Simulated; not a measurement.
## Geometry relaxation of SiH4

The run: geometry relaxation of SiH4. Method and program: RKS PBE0-D4/def2-TZVP.

Figures and captions count atoms from 1; the log counts them from 0 in places.

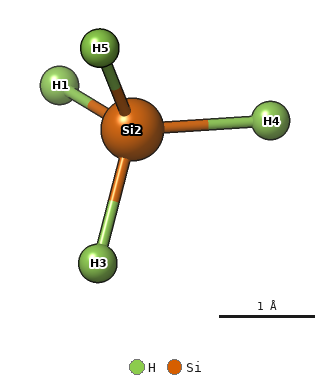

**Figure 1.** The structure as given in the input (ball-and-stick view, seen at a tilt; atoms are numbered from 1 in the order of the input).

Input:
```yaml
crystal:
  periodic: [false, false, false]
  atoms:
    - {symbol: H, position_ang: [0.133875, 1.619422, 0.467059]}
    - {symbol: Si, position_ang: [-0.900504, 1.610111, 1.536080]}
    - {symbol: H, position_ang: [-1.976811, 2.567482, 1.177386]}
    - {symbol: H, position_ang: [-1.467737, 0.245531, 1.667074]}
    - {symbol: H, position_ang: [-0.274830, 2.017447, 2.819181]}
basis:
  gaussian: {orbitals: def2-TZVP}
hamiltonian: {xc: pbe0, dispersion: d4}
relax: {f_tol: 0.005, max_steps: 200}
```

Machine: 8 threads of Oxide Virtual Turin-like, 27 GiB of memory available, shared host.

Launch command:
```bash
dft run in.yaml --threads 8 --pin off --events-out ev --progress --plain --max-ram 19148MiB
```

Output:
```
Functional definition: PBE0
  name "PBE0"
  cite "Adamo & Barone, J. Chem. Phys. 110, 6158 (1999) doi:10.1063/1.478522"
  cite "Perdew, Burke & Ernzerhof, Phys. Rev. Lett. 77, 3865 (1996) doi:10.1103/PhysRevLett.77.3865"
  parent pbe
  parameter a = 0.25
  parameter kappa = 0.804
  parameter beta = 0.06672455060314922
  exchange = (1 - a)*pbe_x(kappa = kappa, mu = beta*pi^2/3) + a*exact_x
  correlation = pbe_c(beta = beta)
444 factors; their error is unknown
mean field evaluation 1: about -7938.7878 eV, gradient 8.5e0 eV
mean field evaluation 2: about -7939.0066 eV, gradient 3.9e0 eV
mean field evaluation 4: about -7939.0508 eV, gradient 7.9e-2 eV
mean field evaluation 8: about -7939.0851 eV, gradient 4.5e-4 eV
mean field -7939.08508743 eV, -291.7559956580 hartree, gradient 1.8e-5 eV, S^2 0.000000; 0 other end points of the search recorded, 0 dependent functions left out
the calculation of the forces begins
reference -7939.08511373 eV, -291.7559966246 hartree; 9, 9 occupied and 52, 52 virtual orbitals, 444 factors
relax step   1: F+E_penalty+E_count = -7939.11966937 eV  Δ(F+E_penalty+E_count) = +0.000e0 eV  max|allowed force component| = 7.668e-2 eV/Å  Δτ_max = 0.0000 Å  (18 SCF iters, accepted)
these checks for a lower state are left out or cut short: starts, cluster_reference, orbital_swaps, neighbouring_geometries, increment
444 factors; their error is unknown
mean field evaluation 16: about -7939.0854 eV, gradient 2.8e-5 eV
mean field -7939.08538077 eV, -291.7560064380 hartree, gradient 2.8e-5 eV, S^2 0.000000; 0 other end points of the search recorded, 0 dependent functions left out
the calculation of the forces begins
reference -7939.08540707 eV, -291.7560074046 hartree; 9, 9 occupied and 52, 52 virtual orbitals, 444 factors
relax step   2: F+E_penalty+E_count = -7939.11996234 eV  Δ(F+E_penalty+E_count) = -2.930e-4 eV  max|allowed force component| = 1.346e-2 eV/Å  Δτ_max = 0.0054 Å  (20 SCF iters, accepted)
these checks for a lower state are left out or cut short: starts, cluster_reference, orbital_swaps, neighbouring_geometries, increment
444 factors; their error is unknown
mean field -7939.08539761 eV, -291.7560070567 hartree, gradient 5.1e-5 eV, S^2 0.000000; 0 other end points of the search recorded, 0 dependent functions left out
the calculation of the forces begins
reference -7939.08542391 eV, -291.7560080231 hartree; 9, 9 occupied and 52, 52 virtual orbitals, 444 factors
relax step   3: F+E_penalty+E_count = -7939.11997856 eV  Δ(F+E_penalty+E_count) = -1.623e-5 eV  max|allowed force component| = 5.355e-3 eV/Å  Δτ_max = 0.0018 Å  (15 SCF iters, accepted)
these checks for a lower state are left out or cut short: starts, cluster_reference, orbital_swaps, neighbouring_geometries, increment
444 factors; their error is unknown
mean field -7939.08540059 eV, -291.7560071663 hartree, gradient 8.9e-6 eV, S^2 0.000000; 0 other end points of the search recorded, 0 dependent functions left out
the calculation of the forces begins
reference -7939.08542689 eV, -291.7560081328 hartree; 9, 9 occupied and 52, 52 virtual orbitals, 444 factors
relax step   4: F+E_penalty+E_count = -7939.11998200 eV  Δ(F+E_penalty+E_count) = -3.443e-6 eV  max|allowed force component| = 1.012e-4 eV/Å  Δτ_max = 0.0003 Å  (14 SCF iters, accepted)
444 factors; their error is unknown
mean field evaluation 32: about -7939.0854 eV, gradient 1.3e-2 eV
```

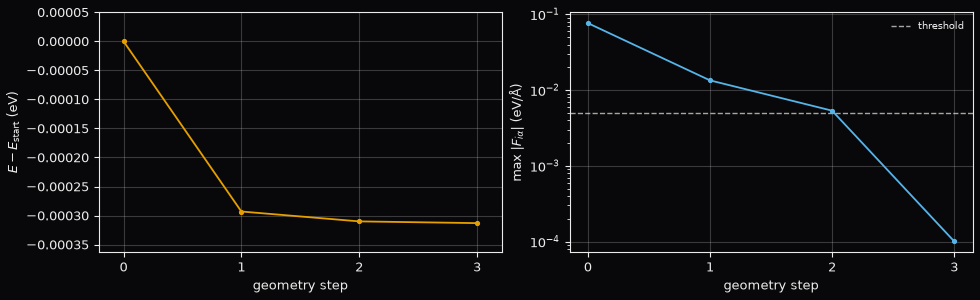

**Figure 2.** Progress of the relaxation, step by step (the first geometry is step 0 here and step 1 in the log). After 3 geometry steps the energy has fallen by next to nothing (0.0 eV). The largest force component goes from 0.077 to 0.0001 eV/Å. The largest move after the best rigid fit is that of Si2, 0.005 Å. Largest moves by element: Si 0.005 Å, H 0.004 Å. (Atoms are counted from 1 in the order of the input.)

```
mean field -7939.08540059 eV, -291.7560071663 hartree, gradient 1.5e-5 eV, S^2 0.000000; 1 other end points of the search recorded, 0 dependent functions left out
the calculation of the forces begins
reference -7939.08542689 eV, -291.7560081328 hartree; 9, 9 occupied and 52, 52 virtual orbitals, 444 factors
Total energy: -7939.12000830 eV, -291.7572789764 hartree
Atom 0 at     0.134253     1.615812     0.465404 Å, force     0.000009     0.000032     0.000002 eV/Å
Atom 1 at    -0.897204     1.612000     1.533359 Å, force     0.000088     0.000012    -0.000087 eV/Å
Atom 2 at    -1.977998     2.567058     1.180972 Å, force    -0.000069     0.000047    -0.000030 eV/Å
Atom 3 at    -1.466664     0.247299     1.666515 Å, force    -0.000070    -0.000101     0.000039 eV/Å
Atom 4 at    -0.278394     2.017824     2.820530 Å, force     0.000042     0.000011     0.000077 eV/Å
Dipole moment:    -0.000003     0.000001     0.000003 e Å
```

Trajectory as extended XYZ (Å, eV, eV/Å), 4 frames, from step=1 to step=4:
```
5
Properties=species:S:1:pos:R:3:forces:R:3 step=1 energy=-7939.11967
H     0.1339    1.6194    0.4671   -0.0344  -0.0169   0.0297
Si   -0.9005    1.6101    1.5361    0.0767   0.0355  -0.0663
H    -1.9768    2.5675    1.1774   -0.0142  -0.0032   0.0175
H    -1.4677    0.2455    1.6671   -0.0100  -0.0135   0.0055
H    -0.2748    2.0174    2.8192   -0.0181  -0.0019   0.0136
5
Properties=species:S:1:pos:R:3:forces:R:3 step=2 energy=-7939.11996
H     0.1350    1.6150    0.4643   -0.0118   0.0035   0.0135
Si   -0.8969    1.6123    1.5331    0.0087   0.0022  -0.0082
H    -1.9784    2.5668    1.1819    0.0014   0.0020  -0.0040
H    -1.4664    0.2481    1.6665   -0.0028  -0.0087   0.0000
H    -0.2794    2.0178    2.8209    0.0044   0.0010  -0.0013
5
Properties=species:S:1:pos:R:3:forces:R:3 step=3 energy=-7939.11998
H     0.1341    1.6158    0.4656    0.0038   0.0001  -0.0039
Si   -0.8972    1.6120    1.5333    0.0001   0.0000   0.0000
H    -1.9778    2.5669    1.1811   -0.0041   0.0037  -0.0014
H    -1.4666    0.2476    1.6665   -0.0022  -0.0054   0.0005
H    -0.2785    2.0177    2.8203    0.0025   0.0016   0.0049
5
Properties=species:S:1:pos:R:3:forces:R:3 step=4 energy=-7939.11998
H     0.1343    1.6158    0.4654    0.0000   0.0000   0.0000
Si   -0.8972    1.6120    1.5334    0.0001   0.0000  -0.0001
H    -1.9780    2.5671    1.1810   -0.0001   0.0000   0.0000
H    -1.4667    0.2473    1.6665   -0.0001  -0.0001   0.0000
H    -0.2784    2.0178    2.8205    0.0000   0.0000   0.0001
```

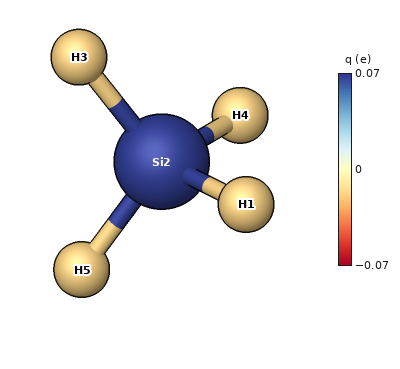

**Figure 3.** Mulliken charges, as the colour of each atom (ball-and-stick view, seen at a tilt; atoms are numbered from 1 in the order of the input; Mulliken charges depend strongly on the basis). By element: H −0.02 and Si +0.07 e.

Key numbers:

```csv
quantity,value
outcome,converged
total energy,−7939.1200 eV
mean-field energy,−7939.0854 eV
dispersion energy,−0.0346 eV
SCF solution under orbital rotations,stable
largest force (length of the vector) at the end,under 0.001 eV/Å
dipole moment,0.00 D
wall time,1.9 s (CPU time 6.1 s)
peak memory,0.58 GiB
```
